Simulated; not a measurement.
# C4H5N: single points with varied inputs

Aim: run C4H5N under a spread of inputs, and see what each costs and gives.

Computed with an electronic-structure code, Gaussian basis. Level: the settings change from run to run.

### Step 1. The geometry

An earlier PBE0-D4 in a triple-zeta def2 set relaxation fixed the geometry.

SMILES `C=CN1C=C1`, 10 atoms, charge 0, spin multiplicity 1.

Atoms are counted from 1 here; the program's logs count them from 0.

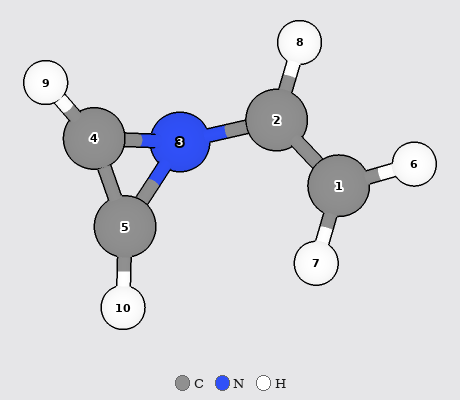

The geometry (carbon grey, nitrogen blue, hydrogen white); atoms are numbered from 1 in the order of the file.

### Step 2. rPW86-PBE/6-31G*

This run has rVV10 dispersion, high accuracy.

The input, in.yaml:

```yaml
crystal:
  periodic: [false, false, false]
  atoms:
    - {symbol: C, position_ang: [-1.284472, -0.101687, -0.932419]}
    - {symbol: C, position_ang: [-0.334025, -0.863990, -0.408194]}
    - {symbol: N, position_ang: [0.961304, -0.434826, -0.039235]}
    - {symbol: C, position_ang: [1.111943, 0.130331, 1.329885]}
    - {symbol: C, position_ang: [1.072142, 0.988386, 0.391251]}
    - {symbol: H, position_ang: [-2.219425, -0.528639, -1.270815]}
    - {symbol: H, position_ang: [-1.152758, 0.969153, -1.049611]}
    - {symbol: H, position_ang: [-0.468099, -1.936998, -0.295845]}
    - {symbol: H, position_ang: [1.240607, -0.234664, 2.332172]}
    - {symbol: H, position_ang: [1.155882, 1.961833, -0.054388]}
basis:
  gaussian: {orbitals: "6-31G*"}
hamiltonian: {xc: {name: rPW86-PBE}, dispersion: rvv10}
accuracy: high
```

Started as:

```
$ dft run in.yaml --threads 2 --pin off --events-out ev --progress --plain --max-ram 4352MiB
```

The program printed:

```text
Functional definition: rPW86-PBE+rVV10
  name "rPW86-PBE+rVV10"
  cite "Murray, Lee & Langreth, J. Chem. Theory Comput. 5, 2754 (2009) doi:10.1021/ct900365q"
  cite "Perdew, Burke & Ernzerhof, Phys. Rev. Lett. 77, 3865 (1996) doi:10.1103/PhysRevLett.77.3865"
  cite "Vydrov & Van Voorhis, J. Chem. Phys. 133, 244103 (2010) doi:10.1063/1.3521275"
  cite "Sabatini, Gorni & de Gironcoli, Phys. Rev. B 87, 041108(R) (2013) doi:10.1103/PhysRevB.87.041108"
  parent "pbe"
  exchange = rpw86_x
  correlation = pbe_c + rvv10(6.3, 0.0093)
2017 factors; integrals over basis functions are off by at most 3.1e-9 eV
mean field evaluation 1: about -5715.5469 eV, gradient 5.7e1 eV
mean field evaluation 2: about -5709.0902 eV, gradient 7.7e1 eV
mean field evaluation 4: about -5723.8695 eV, gradient 5.7e0 eV
mean field evaluation 8: about -5723.9380 eV, gradient 2.6e-1 eV
mean field evaluation 16: about -5723.9382 eV, gradient 9.0e-6 eV
mean field -5723.93820233 eV, -210.3508491111 hartree, gradient 4.4e-8 eV, S^2 0.000000; 0 other end points of the search recorded, 0 dependent functions left out
reference -5723.93821222 eV, -210.3508494743 hartree; 18, 18 occupied and 67, 67 virtual orbitals, 2017 factors
Total energy: -5723.93821222 eV, -210.3508494743 hartree
```

It took 25 s on 2 threads of Arm Neoverse V1, shared host; peak memory 0.35 GiB.

### Step 3. RPA/def2-SVP

This run has finite nuclei, high accuracy, the search for lower states set to off.

Edit in.yaml of step 2 so:

```diff
@@ -14,4 +14,6 @@
 basis:
-  gaussian: {orbitals: "6-31G*"}
-hamiltonian: {xc: {name: rPW86-PBE}, dispersion: rvv10}
+  gaussian: {orbitals: def2-SVP, nuclear_model: gaussian}
+hamiltonian: {xc: {name: PBE}}
+correlation: {method: rpa}
 accuracy: high
+scf: {lower_state_search: off}
```

The command is unchanged.

The program printed, shortened:

```text
Functional definition: PBE
  name "PBE"
  cite "Perdew, Burke & Ernzerhof, Phys. Rev. Lett. 77, 3865 (1996) doi:10.1103/PhysRevLett.77.3865"
  parent pbe
[...]
2316 factors; integrals over basis functions are off by at most 3.5e-9 eV
[...]
mean field -5703.32648062 eV, -209.5933823093 hartree, gradient 2.3e-8 eV, S^2 0.000000; 0 other end points of the search recorded, 0 dependent functions left out
5 core orbitals not correlated: weight in the atoms' cores, before any rotation towards them, 1.000 or more for the frozen orbitals, at most 0.000 for the correlated occupied ones
reference -5672.44591302 eV, -208.4585423817 hartree; 13, 13 occupied and 77, 77 virtual orbitals, 2316 factors
Total energy: -5702.25078231 eV, -209.5538511256 hartree
Checks for a lower state left out: stability, starts, cluster_reference, orbital_swaps, neighbouring_geometries, increment
```

It took 6.5 s on 2 threads of Arm Neoverse V1, shared host; peak memory 0.44 GiB.

### Step 4. BLYP/6-31G

This run has charge -1, multiplicity 2, a grid of angular degree 47, high accuracy, the search for lower states set to full.

Edit in.yaml of step 3 so:

```diff
@@ -14,6 +14,8 @@
 basis:
-  gaussian: {orbitals: def2-SVP, nuclear_model: gaussian}
-hamiltonian: {xc: {name: PBE}}
-correlation: {method: rpa}
+  gaussian: {orbitals: 6-31G, final_grid: {core_spheres: 20, valence_spheres: 16, degree: 47}}
+total_charge: -1
+magnetization: {spin_polarized: true, initial_magnetization: 1}
+hamiltonian: {xc: {name: BLYP}}
 accuracy: high
-scf: {lower_state_search: off}
+scf: {lower_state_search: full}
+output: {forces: true}
```

Launched as before.

The program printed, shortened:

```text
Functional definition: BLYP
  name "BLYP"
  cite "Becke, Phys. Rev. A 38, 3098 (1988) doi:10.1103/PhysRevA.38.3098"
  cite "Lee, Yang & Parr, Phys. Rev. B 37, 785 (1988) doi:10.1103/PhysRevB.37.785"
[...]
1478 factors; integrals over basis functions are off by at most 3.3e-9 eV
[...]
mean field -5708.17352730 eV, -209.7715079894 hartree, gradient 4.8e-8 eV, S^2 0.751469; 8 other end points of the search recorded, 0 dependent functions left out
[...]
reference -5708.17357445 eV, -209.7715097221 hartree; 19, 18 occupied and 36, 37 virtual orbitals, 1478 factors
Total energy: -5708.17357445 eV, -209.7715097221 hartree
Atom 0 at    -1.284472    -0.101687    -0.932419 Å, force    -1.815137     1.458082    -1.451945 eV/Å
Atom 1 at    -0.334025    -0.863990    -0.408194 Å, force     1.150482    -1.590004     1.219405 eV/Å
Atom 2 at     0.961304    -0.434826    -0.039235 Å, force     0.938502    -1.133015    -1.897269 eV/Å
Atom 3 at     1.111943     0.130331     1.329885 Å, force     0.015801    -3.416808     6.444174 eV/Å
Atom 4 at     1.072142     0.988386     0.391251 Å, force     0.283631     5.109039    -4.172368 eV/Å
Atom 5 at    -2.219425    -0.528639    -1.270815 Å, force    -0.631025    -0.146716    -0.083558 eV/Å
Atom 6 at    -1.152758     0.969153    -1.049611 Å, force     0.030206     0.328530     0.011179 eV/Å
Atom 7 at    -0.468099    -1.936998    -0.295845 Å, force    -0.062775    -0.563563    -0.023747 eV/Å
Atom 8 at     1.240607    -0.234664     2.332172 Å, force     0.152042    -0.152174     0.095380 eV/Å
Atom 9 at     1.155882     1.961833    -0.054388 Å, force    -0.061728     0.106628    -0.141252 eV/Å
Dipole moment:    -0.139344     0.015490     0.070688 e Å
```

Run time: 13 s. Hardware: 2 threads of Arm Neoverse V1, shared host.

Largest force 7.294 eV/Å, ⟨S²⟩ 0.751.

### Step 5. B97/def2-SVP

Options: charge -1, multiplicity 2, the search for lower states set to full.

Edit in.yaml of step 4 so:

```diff
@@ -14,7 +14,6 @@
 basis:
-  gaussian: {orbitals: 6-31G, final_grid: {core_spheres: 20, valence_spheres: 16, degree: 47}}
+  gaussian: {orbitals: def2-SVP}
 total_charge: -1
 magnetization: {spin_polarized: true, initial_magnetization: 1}
-hamiltonian: {xc: {name: BLYP}}
-accuracy: high
+hamiltonian: {xc: {name: B97}}
 scf: {lower_state_search: full}
```

Same command.

The program printed, shortened:

```text
Functional definition: B97
  name "B97"
  cite "Becke, J. Chem. Phys. 107, 8554 (1997) doi:10.1063/1.475007"
[...]
      + integral(e_c_pw_opposite_spin*poly(b97_u_opposite, cos0, cos1, cos2))
988 factors; integrals over basis functions are off by at most 1.4e-3 eV
[...]
mean field -5706.62117476 eV, -209.7144600855 hartree, gradient 2.0e-5 eV, S^2 0.752669; 10 other end points of the search recorded, 0 dependent functions left out
[...]
reference -5706.62119585 eV, -209.7144608608 hartree; 19, 18 occupied and 76, 77 virtual orbitals, 988 factors
Total energy: -5706.62119585 eV, -209.7144608608 hartree
Atom 0 at    -1.284472    -0.101687    -0.932419 Å, force    -1.370757     1.019442    -1.172269 eV/Å
Atom 1 at    -0.334025    -0.863990    -0.408194 Å, force     1.705182    -0.574605     1.389494 eV/Å
Atom 2 at     0.961304    -0.434826    -0.039235 Å, force     0.378995    -0.049363    -0.881620 eV/Å
Atom 3 at     1.111943     0.130331     1.329885 Å, force    -0.303646    -3.549044     4.940455 eV/Å
Atom 4 at     1.072142     0.988386     0.391251 Å, force     0.037060     3.649347    -4.129487 eV/Å
Atom 5 at    -2.219425    -0.528639    -1.270815 Å, force    -0.630677    -0.230838    -0.074631 eV/Å
Atom 6 at    -1.152758     0.969153    -1.049611 Å, force     0.116895     0.389605     0.030227 eV/Å
Atom 7 at    -0.468099    -1.936998    -0.295845 Å, force    -0.111445    -0.609780    -0.038385 eV/Å
Atom 8 at     1.240607    -0.234664     2.332172 Å, force     0.198605    -0.277695     0.220321 eV/Å
Atom 9 at     1.155882     1.961833    -0.054388 Å, force    -0.020214     0.232931    -0.284105 eV/Å
Dipole moment:    -0.183831    -0.051868    -0.002637 e Å
```

It took 31 s on 2 threads of Arm Neoverse V1, shared host; peak memory 0.36 GiB.

Largest force 6.091 eV/Å, ⟨S²⟩ 0.753.

### Step 6. wB97X-V/def2-mTZVPP

Options: finite nuclei, a point charge of 2.00 e beside it.

Edit in.yaml of step 5 so:

```diff
@@ -14,7 +14,3 @@
 basis:
-  gaussian: {orbitals: def2-SVP}
-total_charge: -1
-magnetization: {spin_polarized: true, initial_magnetization: 1}
-hamiltonian: {xc: {name: B97}}
-scf: {lower_state_search: full}
-output: {forces: true}
+  gaussian: {orbitals: def2-mTZVPP, nuclear_model: gaussian, point_charges: [{charge: 2.00, position_ang: [5.907, 0.032, 0.496]}]}
+hamiltonian: {xc: {name: wB97X-V}}
```

Same command.

The program printed, shortened:

```text
Functional definition: wB97X-V
  name "wB97X-V"
  cite "Mardirossian & Head-Gordon, Phys. Chem. Chem. Phys. 16, 9904 (2014) doi:10.1039/C3CP54374A"
  cite "Becke, J. Chem. Phys. 107, 8554 (1997) doi:10.1063/1.475007"
  cite "Vydrov & Van Voorhis, J. Chem. Phys. 133, 244103 (2010) doi:10.1063/1.3521275"
[...]
      + integral(e_c_pw_opposite_spin*poly(b97_u_opposite, cos0, cos1)) + vv10(b, c)
1180 factors; their error is unknown
263 factors; integrals over basis functions are off by at most 8.6e-6 eV
[...]
mean field -5715.32280988 eV, -210.0342392782 hartree, gradient 6.0e-5 eV, S^2 0.000000; 0 other end points of the search recorded, 0 dependent functions left out
reference -5715.32280824 eV, -210.0342392179 hartree; 18, 18 occupied and 107, 107 virtual orbitals, 1180 factors
Total energy: -5715.32280824 eV, -210.0342392179 hartree
```

Run time: 6.5 s. Hardware: 2 threads of Arm Neoverse V1, shared host; peak memory 0.25 GiB.

### Step 7. revPBE0/def2-mTZVP

Options: charge -1, multiplicity 2, restricted open-shell orbitals, density fitting with def2-universal-jkfit, a point charge of 2.00 e beside it.

Edit in.yaml of step 6 so:

```diff
@@ -14,3 +14,6 @@
 basis:
-  gaussian: {orbitals: def2-mTZVPP, nuclear_model: gaussian, point_charges: [{charge: 2.00, position_ang: [5.907, 0.032, 0.496]}]}
-hamiltonian: {xc: {name: wB97X-V}}
+  gaussian: {orbitals: def2-mTZVP, fitting: {mean_field: def2-universal-jkfit}, point_charges: [{charge: 2.00, position_ang: [5.577, 0.327, -0.599]}]}
+total_charge: -1
+magnetization: {spin_polarized: false, initial_magnetization: 1}
+hamiltonian: {xc: {name: revPBE0}}
+output: {forces: true}
```

Same command.

The program printed, shortened:

```text
Functional definition: revPBE0
  name "revPBE0"
  cite "Zhang & Yang, Phys. Rev. Lett. 80, 890 (1998) doi:10.1103/PhysRevLett.80.890"
  cite "Adamo & Barone, J. Chem. Phys. 110, 6158 (1999) doi:10.1063/1.478522"
  cite "Perdew, Burke & Ernzerhof, Phys. Rev. Lett. 77, 3865 (1996) doi:10.1103/PhysRevLett.77.3865"
[...]
467 factors; integrals over basis functions are off by at most 4.0e-1 eV
[...]
mean field -5718.56927309 eV, -210.1535446007 hartree, gradient 5.9e-5 eV, S^2 0.750000; 1 other end points of the search recorded, 0 dependent functions left out
[...]
reference -5718.56931409 eV, -210.1535461074 hartree; 19, 18 occupied and 91, 92 virtual orbitals, 467 factors
Total energy: -5718.56931409 eV, -210.1535461074 hartree
Atom 0 at    -1.284472    -0.101687    -0.932419 Å, force    -0.327146     0.195171    -0.398103 eV/Å
Atom 1 at    -0.334025    -0.863990    -0.408194 Å, force     0.376745    -0.053175     0.346831 eV/Å
Atom 2 at     0.961304    -0.434826    -0.039235 Å, force     0.666288    -0.060629    -0.491818 eV/Å
Atom 3 at     1.111943     0.130331     1.329885 Å, force     0.179995    -3.268563     4.354784 eV/Å
Atom 4 at     1.072142     0.988386     0.391251 Å, force     1.085660     3.555107    -3.934474 eV/Å
Atom 5 at    -2.219425    -0.528639    -1.270815 Å, force    -0.135037    -0.031484     0.036529 eV/Å
Atom 6 at    -1.152758     0.969153    -1.049611 Å, force     0.027547    -0.007087     0.038152 eV/Å
Atom 7 at    -0.468099    -1.936998    -0.295845 Å, force    -0.085186    -0.118994    -0.002709 eV/Å
Atom 8 at     1.240607    -0.234664     2.332172 Å, force     0.021557    -0.205368    -0.128242 eV/Å
Atom 9 at     1.155882     1.961833    -0.054388 Å, force    -0.200548    -0.026148    -0.162921 eV/Å
Dipole moment:    -1.206365    -0.298104    -0.144097 e Å
```

Run time: 3.3 s. Hardware: 2 threads of Arm Neoverse V1, shared host.

Largest force 5.448 eV/Å.

### Step 8. B2PLYP/cc-pVTZ

Edit in.yaml of step 7 so:

```diff
@@ -14,6 +14,4 @@
 basis:
-  gaussian: {orbitals: def2-mTZVP, fitting: {mean_field: def2-universal-jkfit}, point_charges: [{charge: 2.00, position_ang: [5.577, 0.327, -0.599]}]}
-total_charge: -1
-magnetization: {spin_polarized: false, initial_magnetization: 1}
-hamiltonian: {xc: {name: revPBE0}}
+  gaussian: {orbitals: cc-pVTZ}
+hamiltonian: {xc: {name: B2PLYP}}
 output: {forces: true}
```

The command is unchanged.

The program printed, shortened:

```text
Functional definition: B2PLYP
  name "B2PLYP"
  cite "Grimme, J. Chem. Phys. 124, 034108 (2006) doi:10.1063/1.2148954"
  cite "Becke, Phys. Rev. A 38, 3098 (1988) doi:10.1103/PhysRevA.38.3098"
  cite "Lee, Yang & Parr, Phys. Rev. B 37, 785 (1988) doi:10.1103/PhysRevB.37.785"
[...]
1263 factors; integrals over basis functions are off by at most 1.0e-3 eV
[...]
mean field -5704.24677431 eV, -209.6272024787 hartree, gradient 1.6e-6 eV, S^2 0.000000; 0 other end points of the search recorded, 0 dependent functions left out
5 core orbitals not correlated: weight in the atoms' cores, before any rotation towards them, 1.000 or more for the frozen orbitals, at most 0.000 for the correlated occupied ones
reference -5704.24692421 eV, -209.6272079872 hartree; 13, 13 occupied and 202, 202 virtual orbitals, 1263 factors
second order -28.05100345 eV of doubles, -0.00000000 eV of singles
[...]
Atom 0 at    -1.284472    -0.101687    -0.932419 Å, force    -0.278174     0.205699    -0.151112 eV/Å
Atom 1 at    -0.334025    -0.863990    -0.408194 Å, force    -0.108000    -0.329884     0.042818 eV/Å
Atom 2 at     0.961304    -0.434826    -0.039235 Å, force     0.234211    -0.421514    -0.372146 eV/Å
Atom 3 at     1.111943     0.130331     1.329885 Å, force     0.055377    -0.118742     0.677376 eV/Å
Atom 4 at     1.072142     0.988386     0.391251 Å, force     0.016840     0.687675    -0.167779 eV/Å
Atom 5 at    -2.219425    -0.528639    -1.270815 Å, force     0.104782     0.046512     0.037860 eV/Å
Atom 6 at    -1.152758     0.969153    -1.049611 Å, force    -0.015716    -0.127934     0.013315 eV/Å
Atom 7 at    -0.468099    -1.936998    -0.295845 Å, force     0.008264     0.127544    -0.017549 eV/Å
Atom 8 at     1.240607    -0.234664     2.332172 Å, force    -0.014742     0.052822    -0.123586 eV/Å
Atom 9 at     1.155882     1.961833    -0.054388 Å, force    -0.002840    -0.122177     0.060803 eV/Å
Dipole moment:    -0.048005     0.206871     0.279800 e Å
```

Run time: 19 s. Hardware: 2 threads of Arm Neoverse V1, shared host; peak memory 0.69 GiB.

Largest force 0.708 eV/Å, dipole 1.69 D.

### Step 9. HSE06/def2-mTZVP

Edit in.yaml of step 8 so:

```diff
@@ -14,4 +14,3 @@
 basis:
-  gaussian: {orbitals: cc-pVTZ}
-hamiltonian: {xc: {name: B2PLYP}}
-output: {forces: true}
+  gaussian: {orbitals: def2-mTZVP}
+hamiltonian: {xc: {name: HSE06}}
```

Launched as before.

The program printed, shortened:

```text
Functional definition: HSE06
  name "HSE06"
  cite "Heyd, Scuseria & Ernzerhof, J. Chem. Phys. 118, 8207 (2003) doi:10.1063/1.1564060"
  cite "Krukau, Vydrov, Izmaylov & Scuseria, J. Chem. Phys. 125, 224106 (2006) doi:10.1063/1.2404663"
  cite "Heyd & Scuseria, J. Chem. Phys. 120, 7274 (2004) doi:10.1063/1.1668634"
  cite "Ernzerhof & Perdew, J. Chem. Phys. 109, 3313 (1998) doi:10.1063/1.476928"
  cite "Perdew, Burke & Ernzerhof, Phys. Rev. Lett. 77, 3865 (1996) doi:10.1103/PhysRevLett.77.3865"
  parent pbe
[...]
  # The whole range is PBE's own exchange, as in plane waves. The composition of these papers is wPBEh.
[...]
1094 factors; their error is unknown
110 factors; integrals over basis functions are off by at most 2.7e-7 eV
[...]
mean field -5709.13020931 eV, -209.8066654047 hartree, gradient 1.9e-5 eV, S^2 0.000000; 0 other end points of the search recorded, 0 dependent functions left out
reference -5709.13024817 eV, -209.8066668329 hartree; 18, 18 occupied and 92, 92 virtual orbitals, 1094 factors
Total energy: -5709.13024817 eV, -209.8066668329 hartree
```

Wall time 1.8 s (2 threads of Arm Neoverse V1, shared host).

### Step 10. CAM-B3LYP/def2-mTZVPP

This run has atoms shaken by 0.03 Å, a grid of angular degree 47, D4 dispersion.

The input, in.yaml:

```yaml
crystal:
  periodic: [false, false, false]
  atoms:
    - {symbol: C, position_ang: [-1.315770, -0.093848, -0.943499]}
    - {symbol: C, position_ang: [-0.339165, -0.912521, -0.407265]}
    - {symbol: N, position_ang: [1.006147, -0.491179, -0.046657]}
    - {symbol: C, position_ang: [1.149584, 0.108553, 1.322523]}
    - {symbol: C, position_ang: [1.021169, 1.007044, 0.408525]}
    - {symbol: H, position_ang: [-2.231909, -0.529238, -1.247078]}
    - {symbol: H, position_ang: [-1.185546, 0.990468, -1.032454]}
    - {symbol: H, position_ang: [-0.486127, -1.934582, -0.324261]}
    - {symbol: H, position_ang: [1.240747, -0.191368, 2.377859]}
    - {symbol: H, position_ang: [1.100331, 1.983142, -0.092541]}
basis:
  gaussian: {orbitals: def2-mTZVPP, final_grid: {core_spheres: 20, valence_spheres: 16, degree: 47}}
hamiltonian: {xc: {name: CAM-B3LYP}, dispersion: d4}
```

Same command.

The program printed, shortened:

```text
Functional definition: CAM-B3LYP
  name "CAM-B3LYP"
  cite "Yanai, Tew & Handy, Chem. Phys. Lett. 393, 51 (2004) doi:10.1016/j.cplett.2004.06.011"
  cite "Iikura, Tsuneda, Yanai & Hirao, J. Chem. Phys. 115, 3540 (2001) doi:10.1063/1.1383587"
  cite "Becke, Phys. Rev. A 38, 3098 (1988) doi:10.1103/PhysRevA.38.3098"
  cite "Lee, Yang & Parr, Phys. Rev. B 37, 785 (1988) doi:10.1103/PhysRevB.37.785"
  cite "Vosko, Wilk & Nusair, Can. J. Phys. 58, 1200 (1980) doi:10.1139/p80-159"
[...]
  # Exact exchange under (alpha + beta erf(omega r))/r, Becke's under what is left of 1/r.
[...]
1180 factors; their error is unknown
305 factors; integrals over basis functions are off by at most 1.1e-5 eV
[...]
mean field -5713.21563089 eV, -209.9568018786 hartree, gradient 5.1e-5 eV, S^2 0.000000; 0 other end points of the search recorded, 0 dependent functions left out
reference -5713.21574669 eV, -209.9568061340 hartree; 18, 18 occupied and 107, 107 virtual orbitals, 1180 factors
Total energy: -5713.37425620 eV, -209.9626312512 hartree
```

Run time: 3.1 s. Hardware: 2 threads of Arm Neoverse V1, shared host.

### Step 11. All runs side by side

```tsv
level	charge	multiplicity	geometry	functions	energy (eV)	time
rPW86-PBE/6-31G*	0	1	relaxed	85	-5723.938	25 s
RPA/def2-SVP	0	1	relaxed	95	-5702.251	6.5 s
BLYP/6-31G	-1	2	relaxed	55	-5708.174	13 s
B97/def2-SVP	-1	2	relaxed	95	-5706.621	31 s
wB97X-V/def2-mTZVPP	0	1	relaxed, point charge	125	-5715.323	6.5 s
revPBE0/def2-mTZVP	-1	2	relaxed, point charge	110	-5718.569	3.3 s
B2PLYP/cc-pVTZ	0	1	relaxed	220	-5711.821	19 s
HSE06/def2-mTZVP	0	1	relaxed	110	-5709.130	1.8 s
CAM-B3LYP/def2-mTZVPP	0	1	shaken	125	-5713.374	3.1 s
```

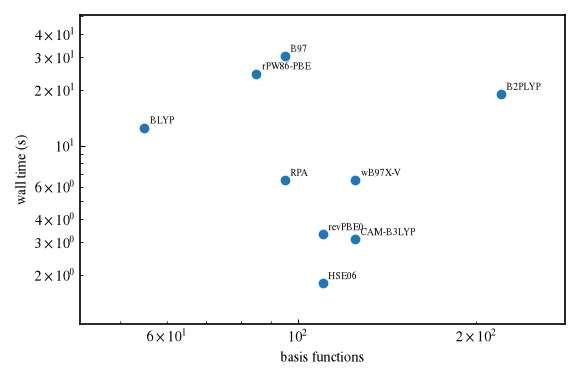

Wall time against the number of basis functions (shared host).

### Step 12. Outcome

| quantity | value |
| --- | --- |
| runs | 9 |
| quickest | HSE06/def2-mTZVP, 1.8 s |
| slowest | B97/def2-SVP, 31 s |
| spread of total energies, same state and geometry | 21.7 eV |

Run time spans a factor of 17, from HSE06/def2-mTZVP to B97/def2-SVP. The jobs differ in tasks and options as well as level. The totals spread over 22 eV; they can't be compared across methods or bases. At the PBE0-D4/def2-TZVP geometry and in the same state, runs without warnings or point charges leave forces up to 0.71 eV/Å (B2PLYP/cc-pVTZ).
